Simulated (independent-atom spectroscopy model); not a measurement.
# RbNdO2: what X-rays and electrons would show

Ahead of a measurement on RbNdO2, estimate its core-loss edges, its attenuation of X-rays, its X-ray refractive index and its fluorescence spectrum.

The numbers are computed with independent-atom spectroscopy model (version 2): independent atoms, textbook formulas over atomic cross sections; no chemical shifts or fine structure; level and line energies, yields and scattering factors come from tables.

**1. The sample**

* formula: RbNdO2
* density: 5.81 g/cm³ (from a deposited cell)
* molar mass: 261.71 g/mol
* atoms per volume: 53.5 per nm³

| element | atoms (%) | mass (%) |
| --- | --- | --- |
| Rb | 25.0 | 32.7 |
| Nd | 25.0 | 55.1 |
| O | 50.0 | 12.2 |

**2. Core-loss edges**

Model: core-loss signal of a thin specimen = atoms x partial cross section (first Born, Dirac-Hartree-Slater continuum), each subshell from its own tabulated edge; single scattering, no white lines; K, p, d and f edges from 35 to 3200 eV, the lower partner alone where a pair is split widely.

Input values:

```json
{
  "elements": ["Rb", "Nd", "O"],
  "counts": [1, 1, 2],
  "density": 5.81,
  "beam_energy": 100,
  "collection_angle": 50,
  "window": 100
}
```

Units: density in g/cm³, beam_energy in keV, collection_angle in mrad, window in eV.

The script writes no log. Its result record:

```text
{
  "status": "converged",
  "edge_element": ["Rb", "Nd", "Nd", "Rb", "O", "Nd", "Nd", "Rb"],
  "edge_name": ["M45", "N45", "N23", "M23", "K", "M45", "M3", "L3"],
  "edge_energy [eV]": [112.0, 120.5, 224.6, 239.1, 532.0, 980.4, 1297.0, 1804.0],
  "edge_cross_section [b]": [111230.0, 53172.0, 9443.9, 12514.0, 2878.3, 5085.9, 511.98, 413.04],
  "edge_signal [% of strongest]": [100.0, 47.804, 8.4904, 11.251, 5.1754, 4.5724, 0.46029, 0.37133]
}
```

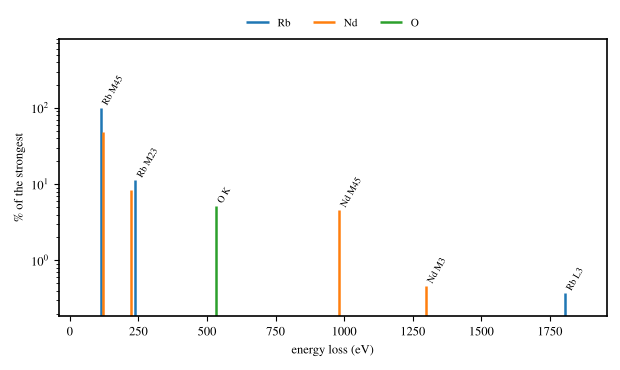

Stick spectrum (EELS), without widths or background.

**3. Mass attenuation**

Model: mass attenuation by the mixture rule over the Elam, Ravel and Sieber tables (photoabsorption, coherent and incoherent scattering); narrow-beam half-value layer.

Input values:

```json
{
  "elements": ["Rb", "Nd", "O"],
  "counts": [1, 1, 2],
  "density": 5.81,
  "photon_energy": [3.91, 5, 10, 20, 40, 48.6, 98.4, 140.5, 300, 511]
}
```

Units: density in g/cm³, photon_energy in keV.

The script writes no log. Its result record:

```text
{
  "status": "converged",
  "mass_attenuation [cm^2/g]": [558.8, 296.88, 146.32, 39.938, 6.2083, 11.553, 1.8293, 0.75283, 0.17294, 0.095848],
  "half_value_layer [mm]": [0.002135, 0.0040186, 0.0081535, 0.029872, 0.19217, 0.10327, 0.65218, 1.5847, 6.8984, 12.447],
  "photo_share [%]": [99.095, 98.522, 98.266, 96.95, 91.372, 96.294, 88.412, 78.641, 40.914, 18.412],
  "coherent_share [%]": [0.89845, 1.4633, 1.6871, 2.8092, 6.7786, 2.6893, 5.2401, 6.7609, 7.2325, 4.6825],
  "incoherent_share [%]": [0.0061715, 0.014525, 0.047403, 0.24132, 1.8499, 1.0163, 6.3477, 14.598, 51.853, 76.906]
}
```

With the share that passes 1 mm:

```csv
energy (keV),μ/ρ (cm²/g),μ (1/cm),half-value layer (mm),through 1 mm
3.910,559,3250,0.00213,< 1e-13
5.000,297,1720,0.00402,< 1e-13
10.00,146,850,0.00815,< 1e-13
20.00,39.9,232,0.0299,8.4e-11
40.00,6.21,36.1,0.192,0.027
48.60,11.6,67.1,0.103,0.0012
98.40,1.83,10.6,0.652,0.35
140.5,0.753,4.37,1.58,0.65
300.0,0.173,1.00,6.90,0.90
511.0,0.0958,0.557,12.4,0.95
```

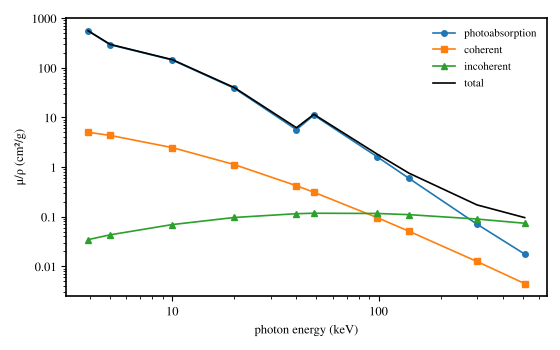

Mass attenuation by process at the energies asked; the lines only join the points, and edges between them don't show.

**4. X-ray refractive index**

Model: refractive index n = 1 - delta + i beta from Henke atomic scattering factors, independent atoms (rough under about 100 eV); 1/e length of the intensity, critical angle sqrt(2 delta) where beta is under 0.3 delta.

Input values:

```json
{
  "elements": ["Rb", "Nd", "O"],
  "counts": [1, 1, 2],
  "density": 5.81,
  "photon_energy": [91.84, 386.0, 597.0, 676.8, 2170.0, 2293.2, 5414.7, 6930.3, 9251.7, 15500.0]
}
```

Units: density in g/cm³, photon_energy in eV.

The script writes no log. Its result record:

```text
{
  "status": "converged",
  "delta": [0.032626, 0.0037907, 0.0017847, 0.0014606, 0.00019736, 0.00018074, 3.3288e-05, 2.0052e-05, 1.1965e-05, 4.2148e-06],
  "beta": [0.012871, 0.0017587, 0.00076857, 0.00052799, 6.3858e-05, 5.2926e-05, 2.5235e-06, 2.8078e-06, 1.1257e-06, 2.8599e-07],
  "attenuation_length [um]": [0.083467, 0.14534, 0.21503, 0.2761, 0.71201, 0.81292, 7.2207, 5.0704, 9.4737, 22.257],
  "critical_angle [deg]": ["-", "-", "-", "-", "-", 1.0894, 0.4675, 0.36285, 0.28028, 0.16635],
  "electron_density [1/A^3]": 1.5105
}
```

The same by photon energy:

| energy (eV) | λ (nm) | δ | β | β/δ | 1/e length (μm) |
| --- | --- | --- | --- | --- | --- |
| 91.840 | 13.50 | 0.0326 | 0.0129 | 0.39 | 0.0835 |
| 386.00 | 3.212 | 0.00379 | 0.00176 | 0.46 | 0.145 |
| 597.00 | 2.077 | 0.00178 | 7.69e-04 | 0.43 | 0.215 |
| 676.80 | 1.832 | 0.00146 | 5.28e-04 | 0.36 | 0.276 |
| 2170.0 | 0.5714 | 1.97e-04 | 6.39e-05 | 0.32 | 0.712 |
| 2293.2 | 0.5407 | 1.81e-04 | 5.29e-05 | 0.29 | 0.813 |
| 5414.7 | 0.2290 | 3.33e-05 | 2.52e-06 | 0.076 | 7.22 |
| 6930.3 | 0.1789 | 2.01e-05 | 2.81e-06 | 0.14 | 5.07 |
| 9251.7 | 0.1340 | 1.20e-05 | 1.13e-06 | 0.094 | 9.47 |
| 15500 | 0.07999 | 4.21e-06 | 2.86e-07 | 0.068 | 22.3 |

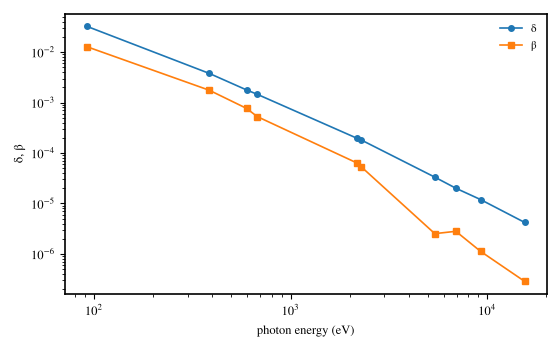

δ and β at the energies asked; the lines only join the points, and edges between them don't show.

**5. X-ray fluorescence of a thick sample**

Model: primary fluorescence of a thick sample under monochromatic X-rays (Sherman equation, cascade cross sections of xraylib); no secondary enhancement or detector response; lines over 1 keV and 0.3 percent, close pairs merged; depth is the 1/e depth of the way in and out.

Input values:

```json
{
  "elements": ["Rb", "Nd", "O"],
  "counts": [1, 1, 2],
  "density": 5.81,
  "photon_energy": 22.163,
  "incidence_angle": 45,
  "take_off_angle": 45
}
```

Units: density in g/cm³, photon_energy in keV, incidence_angle in degrees, take_off_angle in degrees.

The script writes no log. Its result record:

```text
{
  "status": "converged",
  "line_element": ["Nd", "Nd", "Nd", "Nd", "Nd", "Rb", "Rb", "Rb"],
  "line_name": ["La1+2", "Lb1", "Lb4", "Lb3", "Lb2+15", "Ka1+2", "Kb1+3", "Kb2"],
  "line_energy [keV]": [5.228, 5.7216, 5.7232, 5.8286, 6.0904, 13.375, 14.958, 15.185],
  "line_intensity [% of strongest]": [2.8981, 2.1419, 0.49175, 0.76373, 0.67589, 100.0, 18.888, 2.2153],
  "line_depth [um]": [4.13, 5.0847, 5.0879, 5.3024, 5.8516, 12.396, 15.047, 15.427]
}
```

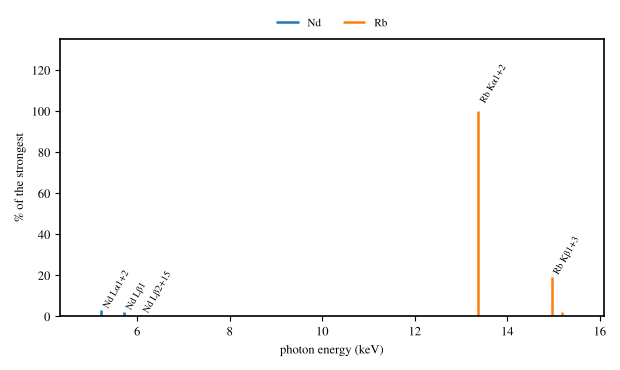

Stick spectrum (XRF), without widths or background.

**6. Summary of results**

| quantity | value |
| --- | --- |
| strongest loss edge | Rb M45, 112.0 eV |
| half-value layer at 3.910 and 511.0 keV | 0.00213 and 12.4 mm |
| δ, β at 15500 eV | 4.21e-06, 2.86e-07 |
| 1/e length at 15500 eV | 22.3 μm |
| critical angle there | 0.166° |
| strongest fluorescence line | Rb Kα1+2, 13.37 keV |
| depth of that line | 12.4 μm |

In the loss spectrum the strongest is Rb M45 at 112.0 eV; Rb gives 63 % of the summed signal with 25 % of the atoms. Rb M45 and Nd N45 lie only 8.5 eV apart and may overlap, as may others. Compton scattering overtakes photoabsorption between 140.5 and 300.0 keV. μ/ρ rises across an edge between 40 and 48.6 keV. An edge falls between 5415 and 6930 eV, where β grows with energy instead of falling. The strongest feature of the fluorescence is Rb Kα1+2 at 13.37 keV. With 25 % of the atoms, Rb carries 95 % of the listed signal. O shows nothing within the model's range and threshold. Independent atoms give no chemical shifts, near-edge structure or detector effects.
